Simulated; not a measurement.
# Sn: a tetragonal deformation path, part 2 of 2

This session takes Sn and sets out to follow a tetragonal deformation at fixed volume.

DFT PBE, scalar-relativistic, plane waves, PAW.

## Step 9: Changing settings: dispersion d3bj, occupations.method fermi_dirac, occupations.width 0.01

input.yaml

```yaml
crystal:
  lattice:
    - [-3.0478617211, 3.0478617211, 1.5289495085]
    - [3.0478617211, -3.0478617211, 1.5289495085]
    - [3.0478617211, 3.0478617211, -1.5289495085]
  atoms:
    - { symbol: Sn, position: [0.75, 0.25, 0.5] }
    - { symbol: Sn, position: [0.0, 0.0, 0.0] }
basis:
  ecutwfc: 420
kpoints:
  mp_grid: { grid: [24, 24, 24] }
hamiltonian:
  xc: pbe
  dispersion: d3bj
scf:
  occupations: { method: fermi_dirac, width: 0.01 }
output:
  forces: true
  eigenvalues: true
  stress: true
```

The run is started by

```sh
$ dft run input.yaml --threads 1 --pin off --max-ram 2560MiB --backend cpu --events-out ev --progress --plain --runs-dir out
```

The program printed (excerpt; [...] marks lines left out):

```text
Warning: RAYON_NUM_THREADS=1 ignored (pool sized by the plan → 1); use --threads N
[...]
Pseudopotentials: kind: paw
Pseudopotential: Sn, paw, valence charge 14, recommended cutoff 420 eV (normal), Sn.paw
Functional definition: PBE
[...]
Crystal: 2 atoms, lattice volume = 56.812 Å³
Basis set: ecut = 420 eV, 1117 PW (Γ), exchange–correlation on 64×64×64 points (8 copies of the dense FFT grid, shifted against one another)
Bands: 18, of which v1, the nominal top of the filled ones, is band 14 counted from 1 (13 counted from 0)
Symmetry: 16 space group operations
Space group: I41/amd (ITA 141), of the structure as read, at distance tolerance 3.8e-5 Å
k-points: 1063 of 13824
[...]
SCF iter   1: F=—  HF=-12049.046629 eV  |F-HF|=—  |Δ(HF+E_count)|=         —  Δρ=9.52e-4  dr2=2.48e-4  ethr=1.77e-3  ⟨swp⟩=6.1  Hψ=99142  notcnv=0
[...]
SCF iter   6: F=-12049.045709 eV  HF=-12049.045709 eV  |F-HF|=6.99e-9  |Δ(HF+E_count)|=   1.94e-8  Δρ=4.04e-6  dr2=6.64e-9  ethr=3.57e-10  ⟨swp⟩=6.2  Hψ=89619  notcnv=0
[...]
SCF converged after 6 iterations
Free energy (F): -12049.045709 eV
[...]
E sigma→0 (E₀):  -12049.045597 eV
Entropy (-TS):   -0.000225 eV (-0.113 meV/atom)
Fermi energy:    10.052465 eV
[...]
--- Forces (eV/Å), atoms counted from 1 ---
  atom   1  Sn    -0.00000000    -0.00000000     0.00000000
  atom   2  Sn    -0.00000000    -0.00000000     0.00000000
[...]
--- Stress (GPa, compression-positive) ---
       -3.427187       0.000000       0.000000
        0.000000      -3.427187       0.000000
        0.000000       0.000000       1.625476
  P = ⅓ Tr σ = -1.7430 GPa (-17.430 kbar)
--- Band table (eV; the first three rows and the last of 1063) ---
  k-point 0: bands = ["-11.5356", "-11.5073", "-11.4924", "-11.4079", "-11.2577", "-11.2577", "-11.2530", "-11.2530", "-11.2204", "-11.1322", "-0.7587", "5.5000", "7.9195", "7.9195", "12.8524", "15.3438", "15.3438", "17.8281"]
[...]
```

It took 52 s on 1 thread of Intel Xeon Platinum 8259CL at 2.50GHz (Skylake/Cascade Lake), shared host; peak memory 1.1 GiB.

| run | ending | energy change | pressure (GPa) | gap (eV) | force (eV/Å) | cycles | time |
| --- | --- | --- | --- | --- | --- | --- | --- |
| step 8 | converged | 0 | 0.4 | 0.00 | 0.00 | 6 | 78 s |
| variant | converged | -372.6 meV/atom (σ→0) (offset of the dispersion model) | -1.7 | 0.00 | 0.00 | 6 | 52 s |

Changing the dispersion term and smearing moves the energy by -372.6 meV/atom (σ→0 values), and the pressure goes from 0.4 to -1.7 GPa. Cost: 52 s against 78 s.

## Step 10: At ρ = 1.100

input.yaml

```yaml
crystal:
  lattice:
    - [-2.8716200278, 2.8716200278, 1.7223829413]
    - [2.8716200278, -2.8716200278, 1.7223829413]
    - [2.8716200278, 2.8716200278, -1.7223829413]
  atoms:
    - { symbol: Sn, position: [0.75, 0.25, 0.5] }
    - { symbol: Sn, position: [0.0, 0.0, 0.0] }
basis:
  ecutwfc: 420
kpoints:
  mp_grid: { grid: [24, 24, 24] }
hamiltonian:
  xc: pbe
scf:
  occupations: { method: gaussian, width: 0.15 }
output:
  forces: true
  stress: true
  eigenvalues: true
```

The run is started by

```sh
$ dft run input.yaml --threads 1 --pin off --max-ram 2560MiB --backend cpu --events-out ev --progress --plain --runs-dir out
```

The program printed (excerpt; [...] marks lines left out):

```text
Warning: RAYON_NUM_THREADS=1 ignored (pool sized by the plan → 1); use --threads N
[...]
Pseudopotentials: kind: paw
Pseudopotential: Sn, paw, valence charge 14, recommended cutoff 420 eV (normal), Sn.paw
Functional definition: PBE
[...]
Crystal: 2 atoms, lattice volume = 56.812 Å³
Basis set: ecut = 420 eV, 1125 PW (Γ), exchange–correlation on 60×60×60 points (8 copies of the dense FFT grid, shifted against one another)
Bands: 18, of which v1, the nominal top of the filled ones, is band 14 counted from 1 (13 counted from 0)
Symmetry: 16 space group operations
Space group: I41/amd (ITA 141), of the structure as read, at distance tolerance 3.8e-5 Å
k-points: 1063 of 13824
[...]
SCF iter   1: F=—  HF=-12048.291690 eV  |F-HF|=—  |Δ(HF+E_count)|=         —  Δρ=1.04e-3  dr2=4.30e-4  ethr=1.77e-3  ⟨swp⟩=5.4  Hψ=93863  notcnv=0
[...]
SCF iter   6: F=-12048.290489 eV  HF=-12048.290489 eV  |F-HF|=1.80e-10  |Δ(HF+E_count)|=   7.40e-8  Δρ=1.31e-6  dr2=1.06e-9  ethr=3.57e-10  ⟨swp⟩=6.1  Hψ=89768  notcnv=0
[...]
SCF converged after 6 iterations
Free energy (F): -12048.290489 eV
[...]
E sigma→0 (E₀):  -12048.285098 eV
Entropy (-TS):   -0.010781 eV (-5.390 meV/atom)
Fermi energy:    10.074737 eV
[...]
--- Forces (eV/Å), atoms counted from 1 ---
  atom   1  Sn    -0.00000000     0.00000000     0.00000000
  atom   2  Sn     0.00000000    -0.00000000     0.00000000
[...]
--- Stress (GPa, compression-positive) ---
        2.186977       0.000000       0.000000
        0.000000       2.186977       0.000000
        0.000000       0.000000      -2.089861
  P = ⅓ Tr σ = 0.7614 GPa (7.614 kbar)
--- Band table (eV; the first three rows and the last of 1063) ---
  k-point 0: bands = ["-11.5729", "-11.4448", "-11.4160", "-11.3651", "-11.3144", "-11.3144", "-11.2937", "-11.2937", "-11.1729", "-11.0646", "-0.7533", "7.2057", "8.5364", "8.5364", "13.4491", "15.3238", "15.4115", "16.5959"]
[...]
```

Run time: 67 s. Hardware: 1 thread of Intel Xeon Platinum 8259CL at 2.50GHz (Skylake/Cascade Lake), shared host; peak memory 1.1 GiB.

## Step 11: ρ = 0.960

input.yaml: that of step 10 with these lines changed.

```diff
@@ -2,5 +2,5 @@
   lattice:
-    - [-2.8716200278, 2.8716200278, 1.7223829413]
-    - [2.8716200278, -2.8716200278, 1.7223829413]
-    - [2.8716200278, 2.8716200278, -1.7223829413]
+    - [-3.0049283724, 3.0049283724, 1.5729517978]
+    - [3.0049283724, -3.0049283724, 1.5729517978]
+    - [3.0049283724, 3.0049283724, -1.5729517978]
   atoms:
```

The run is started by

```sh
$ dft run input.yaml --threads 1 --pin off --max-ram 2560MiB --backend cpu --events-out ev --progress --plain --runs-dir out
```

The program printed (excerpt; [...] marks lines left out):

```text
Warning: RAYON_NUM_THREADS=1 ignored (pool sized by the plan → 1); use --threads N
[...]
Pseudopotentials: kind: paw
Pseudopotential: Sn, paw, valence charge 14, recommended cutoff 420 eV (normal), Sn.paw
Functional definition: PBE
[...]
Crystal: 2 atoms, lattice volume = 56.812 Å³
Basis set: ecut = 420 eV, 1141 PW (Γ), exchange–correlation on 64×64×64 points (8 copies of the dense FFT grid, shifted against one another)
Bands: 18, of which v1, the nominal top of the filled ones, is band 14 counted from 1 (13 counted from 0)
Symmetry: 16 space group operations
Space group: I41/amd (ITA 141), of the structure as read, at distance tolerance 3.8e-5 Å
k-points: 1063 of 13824
[...]
SCF iter   1: F=—  HF=-12048.341897 eV  |F-HF|=—  |Δ(HF+E_count)|=         —  Δρ=8.16e-4  dr2=1.89e-4  ethr=1.77e-3  ⟨swp⟩=5.4  Hψ=93457  notcnv=0
[...]
SCF iter   6: F=-12048.340754 eV  HF=-12048.340754 eV  |F-HF|=8.71e-10  |Δ(HF+E_count)|=   7.90e-9  Δρ=2.57e-6  dr2=2.20e-9  ethr=3.57e-10  ⟨swp⟩=5.8  Hψ=85783  notcnv=0
[...]
SCF converged after 6 iterations
Free energy (F): -12048.340754 eV
[...]
E sigma→0 (E₀):  -12048.334920 eV
Entropy (-TS):   -0.011667 eV (-5.834 meV/atom)
Fermi energy:    10.057175 eV
[...]
--- Forces (eV/Å), atoms counted from 1 ---
  atom   1  Sn    -0.00000000    -0.00000000     0.00000000
  atom   2  Sn    -0.00000000     0.00000000     0.00000000
[...]
--- Stress (GPa, compression-positive) ---
       -0.566264      -0.000000       0.000000
       -0.000000      -0.566264       0.000000
        0.000000      -0.000000       1.321006
  P = ⅓ Tr σ = 0.0628 GPa (0.628 kbar)
--- Band table (eV; the first three rows and the last of 1063) ---
  k-point 0: bands = ["-11.5152", "-11.4879", "-11.4409", "-11.4092", "-11.2670", "-11.2670", "-11.2602", "-11.2602", "-11.2035", "-11.1102", "-0.7387", "5.9179", "8.0717", "8.0717", "12.9826", "15.7361", "15.7361", "17.2027"]
[...]
```

It took 53 s on 1 thread of Intel Xeon Platinum 8259CL at 2.50GHz (Skylake/Cascade Lake), shared host; peak memory 1.1 GiB.

## Step 12: Variant: ecutrho_ratio 9, mp_grid.shift [0.5, 0.5, 0.5]

input.yaml: that of step 11 with these lines changed.

```diff
@@ -10,4 +10,5 @@
   ecutwfc: 420
+  ecutrho_ratio: 9
 kpoints:
-  mp_grid: { grid: [24, 24, 24] }
+  mp_grid: { grid: [24, 24, 24], shift: [0.5, 0.5, 0.5] }
 hamiltonian:
@@ -18,3 +19,3 @@
   forces: true
+  eigenvalues: true
   stress: true
-  eigenvalues: true
```

The run is started by

```sh
$ dft run input.yaml --threads 1 --pin off --max-ram 2560MiB --backend cpu --events-out ev --progress --plain --runs-dir out
```

The program printed (excerpt; [...] marks lines left out):

```text
Warning: RAYON_NUM_THREADS=1 ignored (pool sized by the plan → 1); use --threads N
[...]
Pseudopotentials: kind: paw
Pseudopotential: Sn, paw, valence charge 14, recommended cutoff 420 eV (normal), Sn.paw
Functional definition: PBE
[...]
Crystal: 2 atoms, lattice volume = 56.812 Å³
Basis set: ecut = 420 eV, 1141 PW (Γ), exchange–correlation on 96×96×96 points (8 copies of the dense FFT grid, shifted against one another)
Bands: 18, of which v1, the nominal top of the filled ones, is band 14 counted from 1 (13 counted from 0)
Symmetry: 16 space group operations
Space group: I41/amd (ITA 141), of the structure as read, at distance tolerance 3.8e-5 Å
k-points: 1056 of 13824
[...]
SCF iter   1: F=—  HF=-12048.341552 eV  |F-HF|=—  |Δ(HF+E_count)|=         —  Δρ=9.41e-4  dr2=2.39e-4  ethr=1.77e-3  ⟨swp⟩=5.4  Hψ=92677  notcnv=0
[...]
SCF iter   6: F=-12048.340654 eV  HF=-12048.340654 eV  |F-HF|=3.64e-9  |Δ(HF+E_count)|=   1.64e-7  Δρ=3.12e-6  dr2=5.48e-9  ethr=3.57e-10  ⟨swp⟩=6.2  Hψ=90657  notcnv=0
[...]
SCF converged after 6 iterations
Free energy (F): -12048.340654 eV
[...]
E sigma→0 (E₀):  -12048.334681 eV
Entropy (-TS):   -0.011947 eV (-5.974 meV/atom)
Fermi energy:    10.058317 eV
[...]
--- Forces (eV/Å), atoms counted from 1 ---
  atom   1  Sn    -0.00000000    -0.00000000     0.00000000
  atom   2  Sn    -0.00000000    -0.00000000     0.00000000
[...]
--- Stress (GPa, compression-positive) ---
       -0.563089       0.000000      -0.000000
        0.000000      -0.563089      -0.000000
       -0.000000       0.000000       1.321997
  P = ⅓ Tr σ = 0.0653 GPa (0.653 kbar)
--- Band table (eV; the first three rows and the last of 1056) ---
  k-point 0: bands = ["-11.5137", "-11.4835", "-11.4360", "-11.4075", "-11.2703", "-11.2695", "-11.2601", "-11.2597", "-11.2042", "-11.1117", "-0.6969", "5.8301", "8.1158", "8.1841", "13.0729", "15.5942", "15.6507", "16.8980"]
[...]
```

Run time: 54 s. Hardware: 1 thread of Intel Xeon Platinum 8259CL at 2.50GHz (Skylake/Cascade Lake), shared host; peak memory 1.1 GiB.

| run | ending | energy change | pressure (GPa) | gap (eV) | force (eV/Å) | cycles | time |
| --- | --- | --- | --- | --- | --- | --- | --- |
| step 11 | converged | 0 | 0.1 | 0.00 | 0.00 | 6 | 53 s |
| variant | converged | 0.0 meV/atom | 0.1 | 0.00 | 0.00 | 6 | 54 s |

Changing the numerical grids and k-point mesh hardly moves the energy: 0.0 meV/atom.

## Step 13: At ρ = 1.050

input.yaml: that of step 11 with these lines changed.

```diff
@@ -2,5 +2,5 @@
   lattice:
-    - [-3.0049283724, 3.0049283724, 1.5729517978]
-    - [3.0049283724, -3.0049283724, 1.5729517978]
-    - [3.0049283724, 3.0049283724, -1.5729517978]
+    - [-2.9164963392, 2.9164963392, 1.6697859077]
+    - [2.9164963392, -2.9164963392, 1.6697859077]
+    - [2.9164963392, 2.9164963392, -1.6697859077]
   atoms:
```

The run is started by

```sh
$ dft run input.yaml --threads 1 --pin off --max-ram 2560MiB --backend cpu --events-out ev --progress --plain --runs-dir out
```

The program printed (excerpt; [...] marks lines left out):

```text
[...]
SCF converged after 6 iterations
Free energy (F): -12048.329568 eV
[...]
E sigma→0 (E₀):  -12048.324166 eV
Entropy (-TS):   -0.010804 eV (-5.402 meV/atom)
Fermi energy:    10.071441 eV
[...]
--- Forces (eV/Å), atoms counted from 1 ---
  atom   1  Sn    -0.00000000     0.00000000     0.00000000
  atom   2  Sn    -0.00000000     0.00000000     0.00000000
[...]
--- Stress (GPa, compression-positive) ---
        1.185429       0.000000       0.000000
        0.000000       1.185429      -0.000000
        0.000000       0.000000      -1.561213
  P = ⅓ Tr σ = 0.2699 GPa (2.699 kbar)
--- Band table (eV; the first three rows and the last of 1063) ---
  k-point 0: bands = ["-11.5490", "-11.4302", "-11.4285", "-11.3788", "-11.2957", "-11.2957", "-11.2812", "-11.2812", "-11.1806", "-11.0770", "-0.7357", "6.7760", "8.3817", "8.3817", "13.2806", "15.9154", "16.0043", "16.4052"]
[...]
```

Wall time 60 s (1 thread of Intel Xeon Platinum 8259CL at 2.50GHz (Skylake/Cascade Lake), shared host); peak memory 1.1 GiB.

## Step 14: All points together

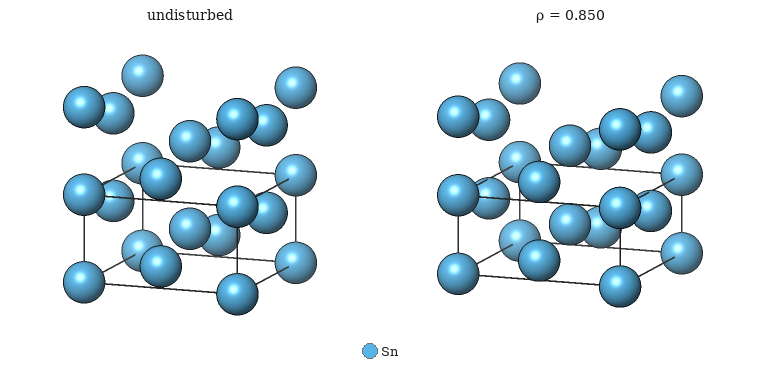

The undisturbed cell and the costliest point of the scan, at one scale, with neighbouring cells.

Collected from the runs (energy zero: the undisturbed cell):

| ρ | ΔE (meV/atom) | pressure (GPa) | space group |
| --- | --- | --- | --- |
| 0.850 | 102.0 | 2.0 | I4_1/amd |
| 0.920 | 20.8 | 0.4 | I4_1/amd |
| 0.960 | 3.4 | 0.1 | I4_1/amd |
| 1.000 | 0.0 | 0.0 | I4_1/amd |
| 1.050 | 9.0 | 0.3 | I4_1/amd |
| 1.100 | 28.6 | 0.8 | I4_1/amd |
| 1.200 | 85.9 | 2.2 | I4_1/amd |

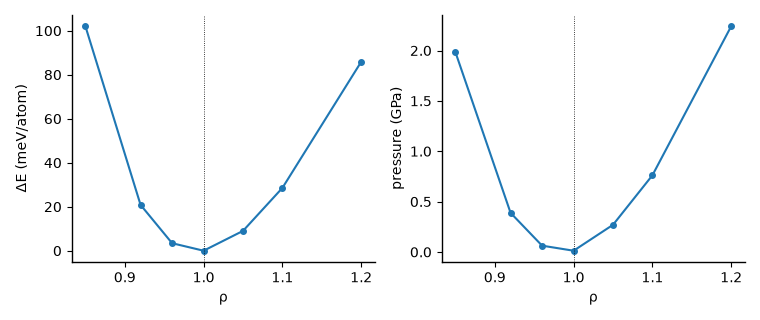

ΔE and pressure along the scan.

## Step 15: Results

The summary covers parts 1 to 2.

| quantity | value |
| --- | --- |
| highest point | 102.0 meV/atom at ρ = 0.850 |
| step 3, run with ecutwfc 51.4 Ry, xc_grid 3, mp_grid.shift [0.5, 0.5, 0.5] (against step 2) | -0.9 meV/atom |
| step 7, run with preconditioner kerker (against step 6) | 0.0 meV/atom |
| step 9, run with dispersion d3bj, occupations.method fermi_dirac, occupations.width 0.01 (against step 8) | -372.6 meV/atom; the pressure goes from 0.4 to -1.7 GPa |
| step 12, run with ecutrho_ratio 9, mp_grid.shift [0.5, 0.5, 0.5] (against step 11) | 0.0 meV/atom |

No sampled point lies below the undisturbed cell. No further minimum shows among the sampled points.
